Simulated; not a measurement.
**CHBrGaN: Born-Oppenheimer dynamics**

Aim: follow CHBrGaN for 50 steps with a Langevin thermostat (500 K) and see how far bonds stretch and how energy moves between motion and potential.

The runs use an electronic-structure code, Gaussian basis; r2SCAN/def2-SVP.

### 1 The geometry

The geometry comes from an earlier relaxation with PBE0-D4 in a triple-zeta def2 set; it is a stationary point.

5 atoms, charge 0, spin multiplicity 1.

Atoms are counted from 1 here; the program's logs count them from 0.

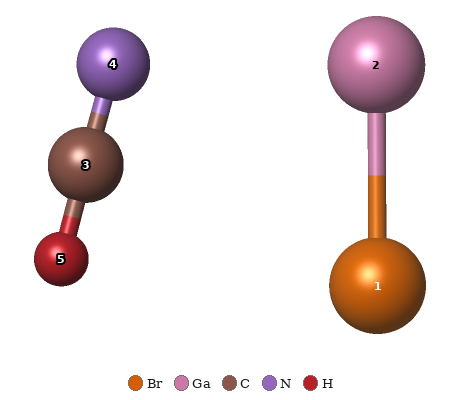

The structure; bromine orange, gallium pink, carbon brown, nitrogen purple, hydrogen red; atoms are numbered from 1 in the order of the file.

### 2 Dynamics

in.yaml

```yaml
crystal:
  periodic: [false, false, false]
  atoms:
    - {symbol: Br, position_ang: [-1.984490, -1.206313, 0.135364]}
    - {symbol: Ga, position_ang: [-0.875280, -0.173311, 2.029188]}
    - {symbol: C, position_ang: [0.967846, 0.429316, -0.760704]}
    - {symbol: N, position_ang: [1.246408, 0.796425, 0.288899]}
    - {symbol: H, position_ang: [0.695315, 0.080182, -1.734147]}
basis:
  gaussian: {orbitals: def2-SVP}
magnetization: {spin_polarized: true, initial_magnetization: 0}
hamiltonian: {xc: {name: r2SCAN}}
md: {timestep: 0.5 fs, n_steps: 50, ensemble: nvt_langevin, temperature: 500, initial_velocities: maxwell_boltzmann, friction: 0.01, seed: 903}
```

Run with:

```
> dft run in.yaml --threads 2 --pin off --events-out ev --progress --plain --max-ram 4352MiB
```

Output:

```text
Functional definition: r2SCAN
  name "r2SCAN"
  cite "Furness, Kaplan, Ning, Perdew & Sun, J. Phys. Chem. Lett. 11, 8208 (2020) doi:10.1021/acs.jpclett.0c02405"
  cite "Furness, Kaplan, Ning, Perdew & Sun, J. Phys. Chem. Lett. 11, 9248 (2020) doi:10.1021/acs.jpclett.0c03077"
  parent r2scan
  parameter k0 = 0.174
  parameter k1 = 0.065
  parameter a1 = 4.9479
  exchange = r2scan_x(k0 = k0, k1 = k1, a1 = a1)
  correlation = r2scan_c
1088 factors; their error is unknown
mean field evaluation 1: about -124945.8740 eV, gradient 2.8e1 eV
mean field evaluation 2: about -124936.8263 eV, gradient 5.2e1 eV
mean field evaluation 4: about -124949.2375 eV, gradient 3.4e0 eV
mean field evaluation 8: about -124949.2839 eV, gradient 2.1e-1 eV
mean field evaluation 16: about -124949.1955 eV, gradient 4.6e-5 eV
mean field -124949.19547181 eV, -4591.7982399825 hartree, gradient 4.6e-5 eV, S^2 0.000000; 0 other end points of the search recorded, 0 dependent functions left out
the calculation of the forces begins
reference -124949.19548317 eV, -4591.7982404000 hartree; 40, 40 occupied and 57, 57 virtual orbitals, 1088 factors
md step     0: t =     0.00 fs  T =   400.0 K  F+E_penalty+E_count = -124949.19547181 eV  E_kin = 0.258520 eV  (34 SCF iters)
these checks for a lower state are left out or cut short: starts, cluster_reference, orbital_swaps, neighbouring_geometries, increment
1088 factors; their error is unknown
mean field -124949.19388019 eV, -4591.7981814915 hartree, gradient 9.2e-6 eV, S^2 0.000000; 0 other end points of the search recorded, 0 dependent functions left out
the calculation of the forces begins
reference -124949.19389155 eV, -4591.7981819090 hartree; 40, 40 occupied and 57, 57 virtual orbitals, 1088 factors
md step     1: t =     0.50 fs  T =   392.2 K  F+E_penalty+E_count = -124949.19388019 eV  E_kin = 0.253473 eV  (38 SCF iters)
these checks for a lower state are left out or cut short: starts, cluster_reference, orbital_swaps, neighbouring_geometries, increment
1088 factors; their error is unknown
mean field -124949.19272428 eV, -4591.7981390124 hartree, gradient 9.0e-6 eV, S^2 0.000000; 0 other end points of the search recorded, 0 dependent functions left out
the calculation of the forces begins
reference -124949.19273564 eV, -4591.7981394299 hartree; 40, 40 occupied and 57, 57 virtual orbitals, 1088 factors
md step     2: t =     1.00 fs  T =   416.4 K  F+E_penalty+E_count = -124949.19272428 eV  E_kin = 0.269150 eV  (38 SCF iters)
[... from here on, the SCF cycles and remarks between the steps are left out ...]
md step     3: t =     1.50 fs  T =   420.5 K  F+E_penalty+E_count = -124949.19249815 eV  E_kin = 0.271763 eV  (37 SCF iters)
md step     4: t =     2.00 fs  T =   428.2 K  F+E_penalty+E_count = -124949.19326332 eV  E_kin = 0.276771 eV  (37 SCF iters)
md step     5: t =     2.50 fs  T =   427.5 K  F+E_penalty+E_count = -124949.19419799 eV  E_kin = 0.276279 eV  (37 SCF iters)
md step     6: t =     3.00 fs  T =   397.0 K  F+E_penalty+E_count = -124949.19472095 eV  E_kin = 0.256576 eV  (38 SCF iters)
md step     7: t =     3.50 fs  T =   402.4 K  F+E_penalty+E_count = -124949.19459376 eV  E_kin = 0.260073 eV  (38 SCF iters)
md step     8: t =     4.00 fs  T =   396.9 K  F+E_penalty+E_count = -124949.19326266 eV  E_kin = 0.256508 eV  (39 SCF iters)
md step     9: t =     4.50 fs  T =   412.3 K  F+E_penalty+E_count = -124949.19076550 eV  E_kin = 0.266461 eV  (38 SCF iters)
md step    10: t =     5.00 fs  T =   395.4 K  F+E_penalty+E_count = -124949.18777699 eV  E_kin = 0.255534 eV  (38 SCF iters)
md step    11: t =     5.50 fs  T =   398.6 K  F+E_penalty+E_count = -124949.18454973 eV  E_kin = 0.257597 eV  (38 SCF iters)
md step    12: t =     6.00 fs  T =   403.3 K  F+E_penalty+E_count = -124949.18074779 eV  E_kin = 0.260622 eV  (38 SCF iters)
md step    13: t =     6.50 fs  T =   452.2 K  F+E_penalty+E_count = -124949.17680436 eV  E_kin = 0.292259 eV  (39 SCF iters)
md step    14: t =     7.00 fs  T =   465.8 K  F+E_penalty+E_count = -124949.17238689 eV  E_kin = 0.301028 eV  (39 SCF iters)
md step    15: t =     7.50 fs  T =   458.1 K  F+E_penalty+E_count = -124949.16780084 eV  E_kin = 0.296056 eV  (39 SCF iters)
md step    16: t =     8.00 fs  T =   426.2 K  F+E_penalty+E_count = -124949.16387701 eV  E_kin = 0.275429 eV  (38 SCF iters)
md step    17: t =     8.50 fs  T =   397.0 K  F+E_penalty+E_count = -124949.16072197 eV  E_kin = 0.256570 eV  (35 SCF iters)
md step    18: t =     9.00 fs  T =   416.5 K  F+E_penalty+E_count = -124949.15852131 eV  E_kin = 0.269180 eV  (39 SCF iters)
md step    19: t =     9.50 fs  T =   431.8 K  F+E_penalty+E_count = -124949.15726959 eV  E_kin = 0.279101 eV  (39 SCF iters)
md step    20: t =    10.00 fs  T =   401.6 K  F+E_penalty+E_count = -124949.15787925 eV  E_kin = 0.259557 eV  (37 SCF iters)
md step    21: t =    10.50 fs  T =   419.5 K  F+E_penalty+E_count = -124949.15969862 eV  E_kin = 0.271095 eV  (39 SCF iters)
md step    22: t =    11.00 fs  T =   400.1 K  F+E_penalty+E_count = -124949.16194365 eV  E_kin = 0.258609 eV  (39 SCF iters)
md step    23: t =    11.50 fs  T =   406.8 K  F+E_penalty+E_count = -124949.16469428 eV  E_kin = 0.262889 eV  (39 SCF iters)
md step    24: t =    12.00 fs  T =   437.9 K  F+E_penalty+E_count = -124949.16763939 eV  E_kin = 0.282997 eV  (39 SCF iters)
md step    25: t =    12.50 fs  T =   445.2 K  F+E_penalty+E_count = -124949.17074896 eV  E_kin = 0.287753 eV  (39 SCF iters)
md step    26: t =    13.00 fs  T =   431.1 K  F+E_penalty+E_count = -124949.17327701 eV  E_kin = 0.278609 eV  (39 SCF iters)
md step    27: t =    13.50 fs  T =   419.7 K  F+E_penalty+E_count = -124949.17472870 eV  E_kin = 0.271245 eV  (39 SCF iters)
md step    28: t =    14.00 fs  T =   500.9 K  F+E_penalty+E_count = -124949.17554210 eV  E_kin = 0.323719 eV  (37 SCF iters)
md step    29: t =    14.50 fs  T =   501.8 K  F+E_penalty+E_count = -124949.17600550 eV  E_kin = 0.324335 eV  (38 SCF iters)
md step    30: t =    15.00 fs  T =   456.7 K  F+E_penalty+E_count = -124949.17636240 eV  E_kin = 0.295176 eV  (38 SCF iters)
md step    31: t =    15.50 fs  T =   496.2 K  F+E_penalty+E_count = -124949.17724462 eV  E_kin = 0.320703 eV  (38 SCF iters)
md step    32: t =    16.00 fs  T =   459.3 K  F+E_penalty+E_count = -124949.17876902 eV  E_kin = 0.296835 eV  (38 SCF iters)
md step    33: t =    16.50 fs  T =   448.2 K  F+E_penalty+E_count = -124949.18024410 eV  E_kin = 0.289700 eV  (39 SCF iters)
md step    34: t =    17.00 fs  T =   465.1 K  F+E_penalty+E_count = -124949.18202196 eV  E_kin = 0.300590 eV  (39 SCF iters)
md step    35: t =    17.50 fs  T =   446.9 K  F+E_penalty+E_count = -124949.18415774 eV  E_kin = 0.288822 eV  (39 SCF iters)
md step    36: t =    18.00 fs  T =   416.7 K  F+E_penalty+E_count = -124949.18603893 eV  E_kin = 0.269303 eV  (36 SCF iters)
md step    37: t =    18.50 fs  T =   411.8 K  F+E_penalty+E_count = -124949.18751039 eV  E_kin = 0.266133 eV  (38 SCF iters)
md step    38: t =    19.00 fs  T =   411.9 K  F+E_penalty+E_count = -124949.18859398 eV  E_kin = 0.266221 eV  (38 SCF iters)
md step    39: t =    19.50 fs  T =   402.7 K  F+E_penalty+E_count = -124949.18935422 eV  E_kin = 0.260292 eV  (39 SCF iters)
md step    40: t =    20.00 fs  T =   411.3 K  F+E_penalty+E_count = -124949.18954350 eV  E_kin = 0.265839 eV  (38 SCF iters)
md step    41: t =    20.50 fs  T =   449.7 K  F+E_penalty+E_count = -124949.18905956 eV  E_kin = 0.290664 eV  (38 SCF iters)
md step    42: t =    21.00 fs  T =   413.3 K  F+E_penalty+E_count = -124949.18837183 eV  E_kin = 0.267122 eV  (39 SCF iters)
md step    43: t =    21.50 fs  T =   440.0 K  F+E_penalty+E_count = -124949.18723776 eV  E_kin = 0.284392 eV  (38 SCF iters)
md step    44: t =    22.00 fs  T =   461.3 K  F+E_penalty+E_count = -124949.18550277 eV  E_kin = 0.298148 eV  (38 SCF iters)
md step    45: t =    22.50 fs  T =   457.3 K  F+E_penalty+E_count = -124949.18266285 eV  E_kin = 0.295568 eV  (39 SCF iters)
md step    46: t =    23.00 fs  T =   428.4 K  F+E_penalty+E_count = -124949.17865868 eV  E_kin = 0.276881 eV  (39 SCF iters)
md step    47: t =    23.50 fs  T =   466.8 K  F+E_penalty+E_count = -124949.17395790 eV  E_kin = 0.301694 eV  (39 SCF iters)
md step    48: t =    24.00 fs  T =   455.4 K  F+E_penalty+E_count = -124949.16819122 eV  E_kin = 0.294333 eV  (39 SCF iters)
md step    49: t =    24.50 fs  T =   428.3 K  F+E_penalty+E_count = -124949.16171210 eV  E_kin = 0.276779 eV  (39 SCF iters)
these checks for a lower state are left out or cut short: starts, cluster_reference, orbital_swaps, neighbouring_geometries, increment
1088 factors; their error is unknown
mean field -124949.15486254 eV, -4591.7967476191 hartree, gradient 1.2e-5 eV, S^2 0.000000; 0 other end points of the search recorded, 0 dependent functions left out
the calculation of the forces begins
reference -124949.15487381 eV, -4591.7967480335 hartree; 40, 40 occupied and 57, 57 virtual orbitals, 1088 factors
1088 factors; their error is unknown
mean field evaluation 416: about -124949.2437 eV, gradient 7.5e-2 eV
mean field -124949.15486254 eV, -4591.7967476191 hartree, gradient 1.2e-5 eV, S^2 0.000000; 1 other end points of the search recorded, 0 dependent functions left out
the calculation of the forces begins
reference -124949.15487381 eV, -4591.7967480335 hartree; 40, 40 occupied and 57, 57 virtual orbitals, 1088 factors
md step    50: t =    25.00 fs  T =   429.5 K  F+E_penalty+E_count = -124949.15486254 eV  E_kin = 0.277607 eV  (36 SCF iters)
Total energy: -124949.15487381 eV, -4591.7967480335 hartree
Atom 0 at    -2.107031    -1.152762     0.173068 Å, force     0.222796     0.129601     0.206766 eV/Å
Atom 1 at    -0.806845    -0.257537     2.043641 Å, force    -0.154885    -0.084108    -0.194933 eV/Å
Atom 2 at     1.075438     0.369064    -0.735086 Å, force    -0.403164     0.001142     0.740063 eV/Å
Atom 3 at     1.298374     0.884135     0.289557 Å, force    -0.033820    -0.382265    -0.952630 eV/Å
Atom 4 at     0.695094    -0.193387    -1.594339 Å, force     0.369073     0.335630     0.200733 eV/Å
Dipole moment:     0.281199    -0.001723    -0.151900 e Å
```

Wall time 7.5 min (2 threads of Intel Xeon at 2.50GHz, shared host).

### 3 Frames and traces

One row in 4; energies are counted from the first frame:

| time (fs) | T (K) | potential (meV) | C3–H5 (Å) |
| --- | --- | --- | --- |
| 0.0 | 400 | 0.0 | 1.069 |
| 2.0 | 428 | 2.2 | 1.068 |
| 4.0 | 397 | 2.2 | 1.082 |
| 6.0 | 403 | 14.7 | 1.093 |
| 8.0 | 426 | 31.6 | 1.087 |
| 10.0 | 402 | 37.6 | 1.082 |
| 12.0 | 438 | 27.8 | 1.082 |
| 14.0 | 501 | 19.9 | 1.086 |
| 16.0 | 459 | 16.7 | 1.091 |
| 18.0 | 417 | 9.4 | 1.084 |
| 20.0 | 411 | 5.9 | 1.078 |
| 22.0 | 461 | 10.0 | 1.078 |
| 24.0 | 455 | 27.3 | 1.088 |

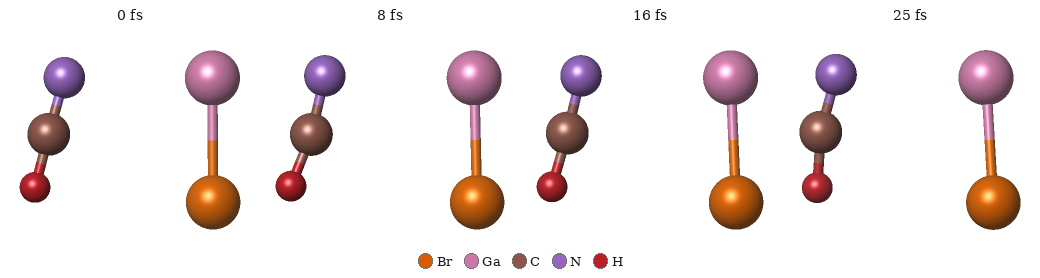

Four frames; sticks are those of the first frame.

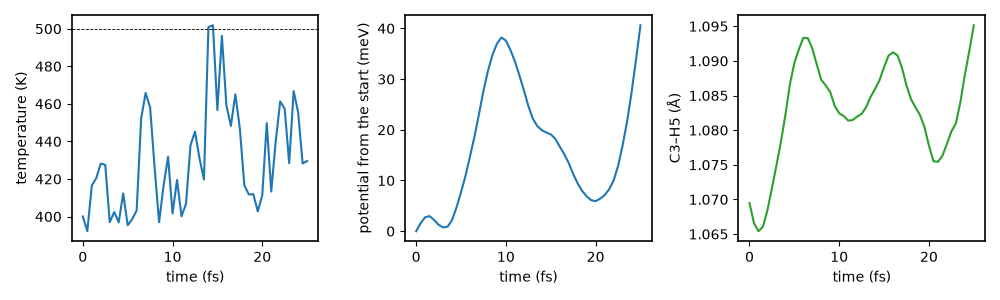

Temperature (the set value dashed), potential energy and the bond that swings most.

Positions (Å) and forces (eV/Å) at 25.0 fs:

```xyz
5

Br   -2.107   -1.153    0.173    0.223    0.130    0.207
Ga   -0.807   -0.258    2.044   -0.155   -0.084   -0.195
C     1.075    0.369   -0.735   -0.403    0.001    0.740
N     1.298    0.884    0.290   -0.034   -0.382   -0.953
H     0.695   -0.193   -1.594    0.369    0.336    0.201
```

### 4 Summary of results

| quantity | value |
| --- | --- |
| length | 50 steps of 0.5 fs |
| temperature, first and last frame | 400, 430 K |
| temperature, second half | mean 444 K, from 403 to 502 K |
| swing of the potential | 41 meV |
| range of C3–H5 | 1.065 to 1.095 Å |

**Reading.** The temperature starts at 400 K and ranges from 392 to 502 K; in so small a system it swings widely. The first value differs from the one set because the log counts other degrees of freedom than the draw of velocities did. C3–H5 swings most, by 0.03 Å; no bond breaks. A run of 25 fs gives no averages.
